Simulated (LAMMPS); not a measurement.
**Run report: SiC, geometry relaxation**

- system: SiC (4 atoms in the cell)
- method: classical potential SiC.vashishta (style vashishta) (LAMMPS 22 Jul 2025 update 4)

The structure derives from a Materials Project entry. The geometry comes from this level: r2SCAN.

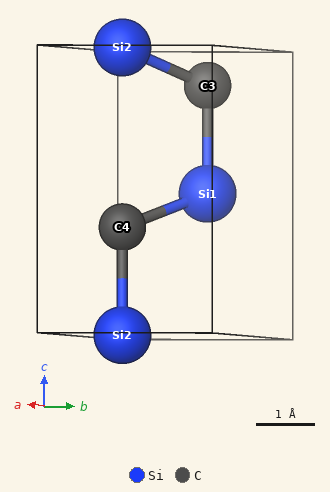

The starting structure (ball-and-stick view of the cell of the calculation, seen at an oblique angle; atoms are numbered from 1 in the order of the input). Near neighbours in the crystal (not all of them lie inside the picture): Si has 4 C at 1.88 to 1.90 Å; C has 4 Si at 1.88 to 1.90 Å.

**The input**
```
units metal
boundary p p p
atom_style atomic
read_data data.lmp
pair_style vashishta
pair_coeff * * SiC.vashishta Si C
thermo_style custom step pe press pxx pyy pzz pyz pxz pxy vol fmax
thermo_modify format float %.8f
dump 1 all custom 10 dump.lmp id type x y z fx fy fz
dump_modify 1 sort id format float %.8f
thermo 10
fix 1 all box/relax tri 0.0 vmax 0.001
min_style cg
minimize 0.0 1.0e-6 400 4000
minimize 0.0 1.0e-6 400 4000
unfix 1
undump 1
write_dump all custom end.lmp id type x y z modify sort id format float %.8f
run 0
```

**File data.lmp**
```
crystal

4 atoms
2 atom types

0.0 3.07535641 xlo xhi
0.0 2.66333678 ylo yhi
0.0 5.04810873 zlo zhi
-1.53767821 -0.00000000 0.00000000 xy xz yz

Masses

1 28.0850
2 12.0110

Atoms

1 1 -0.00000000 1.77555785 2.52199358
2 1 1.53767821 0.88777893 5.04604795
3 2 -0.00000000 1.77555785 4.41915592
4 2 1.53767821 0.88777893 1.89510155
```

Launched with:
```bash
lmp -in in.lmp -log none -nocite
```

**Output**
```
using 1 OpenMP thread(s) per MPI task
Reading data file ...
  triclinic box = (0 0 0) to (3.0753564 2.6633368 5.0481087) with tilt (-1.5376782 -0 0)
WARNING: Triclinic box skew is large. LAMMPS will run inefficiently. (src/src/domain.cpp:221)
  1 by 1 by 1 MPI processor grid
  reading atoms ...
  4 atoms
  read_data CPU = 0.000 seconds
Neighbor list info ...
  max neighbors/atom: 2000, page size: 100000
  master list distance cutoff = 9.35
  ghost atom cutoff = 9.35
  binsize = 4.675, bins = 1 1 2
  1 neighbor lists, perpetual/occasional/extra = 1 0 0
  (1) pair vashishta, perpetual
      attributes: full, newton on
      pair build: full/bin/atomonly
      stencil: full/bin/3d
      bin: standard
Setting up cg style minimization ...
  Unit style    : metal
  Current step  : 0
WARNING: Energy due to 6 extra global DOFs will be included in minimizer energies
 (src/src/min.cpp:222)
Per MPI rank memory allocation (min/avg/max) = 4.147 | 4.147 | 4.147 Mbytes
   Step         PotEng         Press           Pxx            Pyy            Pzz            Pyz            Pxz            Pxy           Volume          Fmax
         0  -25.27411092 -36869.92786616 -23859.60226702 -23859.61946310 -62890.56186836 0.00000000 0.00000000 0.00662459 41.34759384 0.11040285
        10  -25.28437112 -1174.65231047 896.65188517 898.08243570 -5318.69125229 -0.00000000 -0.00000019 1194.44011262 40.72013276 0.04819488
        20  -25.28489374 0.54761440 1.50693721 1.51157015 -1.37566414 0.00000000 0.00000003 -0.49435709 40.68903277 0.00002236
        29  -25.28489374 0.00305598 -0.00875003 -0.00862035 0.02653831 0.00000000 -0.00000000 0.00394552 40.68904204 0.00000035
Loop time of 0.00126328 on 1 procs for 29 steps with 4 atoms

88.3% CPU use with 1 MPI tasks x 1 OpenMP threads

Minimization stats:
  Stopping criterion = force tolerance
  Energy initial, next-to-last, final =
     -25.2741109160706  -25.2848937418842  -25.2848937418842
  Force two-norm initial, final = 1.8550631 9.5402804e-07
  Force max component initial, final = 1.6230256 6.8299064e-07
  Final line search alpha, max atom move = 1 6.8299064e-07
  Iterations, force evaluations = 29 46

MPI task timing breakdown:
Section |  min time  |  avg time  |  max time  |%varavg| %total
---------------------------------------------------------------
Pair    | 0.00084778 | 0.00084778 | 0.00084778 |   0.0 | 67.11
Neigh   | 0          | 0          | 0          |   0.0 |  0.00
Comm    | 0.00010989 | 0.00010989 | 0.00010989 |   0.0 |  8.70
Output  | 2.809e-05  | 2.809e-05  | 2.809e-05  |   0.0 |  2.22
Modify  | 0          | 0          | 0          |   0.0 |  0.00
Other   |            | 0.0002775  |            |       | 21.97

Nlocal:              4 ave           4 max           4 min
Histogram: 1 0 0 0 0 0 0 0 0 0
Nghost:           1148 ave        1148 max        1148 min
Histogram: 1 0 0 0 0 0 0 0 0 0
Neighs:              0 ave           0 max           0 min
Histogram: 1 0 0 0 0 0 0 0 0 0
FullNghs:         1296 ave        1296 max        1296 min
Histogram: 1 0 0 0 0 0 0 0 0 0

Total # of neighbors = 1296
Ave neighs/atom = 324
Neighbor list builds = 0
Dangerous builds = 0
Setting up cg style minimization ...
  Unit style    : metal
  Current step  : 29
WARNING: Energy due to 6 extra global DOFs will be included in minimizer energies
 (src/src/min.cpp:222)
Per MPI rank memory allocation (min/avg/max) = 5.398 | 5.398 | 5.398 Mbytes
   Step         PotEng         Press           Pxx            Pyy            Pzz            Pyz            Pxz            Pxy           Volume          Fmax
        29  -25.28489374 0.00305598 -0.00875003 -0.00862035 0.02653831 -0.00000000 -0.00000000 0.00394552 40.68904204 0.00000035
        30  -25.28489374 -0.00341437 0.00151567 0.00165211 -0.01341089 -0.00000000 -0.00000000 0.00207338 40.68904215 0.00000029
Loop time of 9.3227e-05 on 1 procs for 1 steps with 4 atoms

34.3% CPU use with 1 MPI tasks x 1 OpenMP threads

Minimization stats:
  Stopping criterion = force tolerance
  Energy initial, next-to-last, final =
     -25.2848937418842  -25.2848937418842  -25.2848937418842
  Force two-norm initial, final = 9.4742946e-07 7.4403174e-07
  Force max component initial, final = 6.7396971e-07 3.4058432e-07
  Final line search alpha, max atom move = 1 3.4058432e-07
  Iterations, force evaluations = 1 2

MPI task timing breakdown:
Section |  min time  |  avg time  |  max time  |%varavg| %total
---------------------------------------------------------------
Pair    | 6.1548e-05 | 6.1548e-05 | 6.1548e-05 |   0.0 | 66.02
Neigh   | 0          | 0          | 0          |   0.0 |  0.00
Comm    | 7.332e-06  | 7.332e-06  | 7.332e-06  |   0.0 |  7.86
Output  | 0          | 0          | 0          |   0.0 |  0.00
Modify  | 0          | 0          | 0          |   0.0 |  0.00
Other   |            | 2.435e-05  |            |       | 26.12

Nlocal:              4 ave           4 max           4 min
Histogram: 1 0 0 0 0 0 0 0 0 0
Nghost:           1212 ave        1212 max        1212 min
Histogram: 1 0 0 0 0 0 0 0 0 0
Neighs:              0 ave           0 max           0 min
Histogram: 1 0 0 0 0 0 0 0 0 0
FullNghs:         1296 ave        1296 max        1296 min
Histogram: 1 0 0 0 0 0 0 0 0 0

Total # of neighbors = 1296
Ave neighs/atom = 324
Neighbor list builds = 0
Dangerous builds = 0
WARNING: No fixes with time integration, atoms won't move
Setting up Verlet run ...
  Unit style    : metal
  Current step  : 30
  Time step     : 0.001
Per MPI rank memory allocation (min/avg/max) = 3.022 | 3.022 | 3.022 Mbytes
   Step         PotEng         Press           Pxx            Pyy            Pzz            Pyz            Pxz            Pxy           Volume          Fmax
        30  -25.28489374 -0.00341437 0.00151567 0.00165211 -0.01341089 -0.00000000 -0.00000000 0.00207338 40.68904215 0.00000029
Loop time of 3.96e-07 on 1 procs for 0 steps with 4 atoms

252.5% CPU use with 1 MPI tasks x 1 OpenMP threads

MPI task timing breakdown:
Section |  min time  |  avg time  |  max time  |%varavg| %total
---------------------------------------------------------------
Pair    | 0          | 0          | 0          |   0.0 |  0.00
Neigh   | 0          | 0          | 0          |   0.0 |  0.00
Comm    | 0          | 0          | 0          |   0.0 |  0.00
Output  | 0          | 0          | 0          |   0.0 |  0.00
Modify  | 0          | 0          | 0          |   0.0 |  0.00
Other   |            | 3.96e-07   |            |       |100.00

Nlocal:              4 ave           4 max           4 min
Histogram: 1 0 0 0 0 0 0 0 0 0
Nghost:           1212 ave        1212 max        1212 min
Histogram: 1 0 0 0 0 0 0 0 0 0
Neighs:              0 ave           0 max           0 min
Histogram: 1 0 0 0 0 0 0 0 0 0
FullNghs:         1296 ave        1296 max        1296 min
Histogram: 1 0 0 0 0 0 0 0 0 0

Total # of neighbors = 1296
Ave neighs/atom = 324
Neighbor list builds = 0
Dangerous builds = 0
```

**Trajectory as extended XYZ (Å, eV, eV/Å), 5 frames, from step=0 to step=30**
```
4
Lattice="3.0754 0.0000 0.0000 -1.5377 2.6633 0.0000 0.0000 0.0000 5.0481" Properties=species:S:1:pos:R:3:forces:R:3 step=0 energy=-25.27411 pressure_GPa=-3.69
Si    0.0000    1.7756    2.5220    0.0000   0.0000   0.1104
Si    1.5377    0.8878    5.0460    0.0000   0.0000   0.1104
C     0.0000    1.7756    4.4192    0.0000   0.0000  -0.1104
C     1.5377    0.8878    1.8951    0.0000   0.0000  -0.1104
4
Lattice="3.0673 0.0000 0.0000 -1.5357 2.6564 0.0000 0.0000 0.0000 4.9976" Properties=species:S:1:pos:R:3:forces:R:3 step=10 energy=-25.28437 pressure_GPa=-0.12
Si    0.0028    1.7744    2.5222    0.0040   0.0000  -0.0482
Si    1.5369    0.8889    5.0211   -0.0040   0.0000  -0.0482
C     0.0028    1.7744    4.4000    0.0046   0.0000   0.0482
C     1.5369    0.8889    1.9012   -0.0046   0.0000   0.0482
4
Lattice="3.0711 0.0000 0.0000 -1.5356 2.6597 0.0000 0.0000 0.0000 4.9814" Properties=species:S:1:pos:R:3:forces:R:3 step=20 energy=-25.28489 pressure_GPa=0.00
Si    0.0021    1.7749    2.5195    0.0000   0.0000   0.0000
Si    1.5377    0.8884    5.0102    0.0000   0.0000   0.0000
C     0.0021    1.7749    4.3967    0.0000   0.0000   0.0000
C     1.5377    0.8884    1.9059    0.0000   0.0000   0.0000
4
Lattice="3.0711 0.0000 0.0000 -1.5356 2.6597 0.0000 0.0000 0.0000 4.9814" Properties=species:S:1:pos:R:3:forces:R:3 step=29 energy=-25.28489 pressure_GPa=0.00
Si    0.0021    1.7749    2.5195    0.0000   0.0000   0.0000
Si    1.5377    0.8884    5.0102    0.0000   0.0000   0.0000
C     0.0021    1.7749    4.3967    0.0000   0.0000   0.0000
C     1.5377    0.8884    1.9059    0.0000   0.0000   0.0000
4
Lattice="3.0711 0.0000 0.0000 -1.5356 2.6597 0.0000 0.0000 0.0000 4.9814" Properties=species:S:1:pos:R:3:forces:R:3 step=30 energy=-25.28489 pressure_GPa=-0.00
Si    0.0021    1.7749    2.5195    0.0000   0.0000   0.0000
Si    1.5377    0.8884    5.0102    0.0000   0.0000   0.0000
C     0.0021    1.7749    4.3967    0.0000   0.0000   0.0000
C     1.5377    0.8884    1.9059    0.0000   0.0000   0.0000
```

**Summary**

| quantity | value |
| --- | --- |
| outcome | converged |
| space group (tolerance 0.01 Å) | P6₃mc (186) |
| potential energy | −25.2849 eV |
| pressure | 0.00 GPa |
| final volume | 40.69 Å³ |
| final cell | a = 3.071 Å, b = 3.071 Å, c = 4.981 Å, α = 90.00°, β = 90.00°, γ = 120.00° |
| hardware | 1 thread of Intel Xeon Gold (Sapphire Rapids), 64 GiB of memory available, shared host |
| peak memory | 0.03 GiB |

Run time: the LAMMPS run behind this (4 atoms in its input) took 0.11 s of wall time on one thread of Intel Xeon Gold 6455B (Sapphire Rapids). The machine was shared with other jobs, which can slow a run.
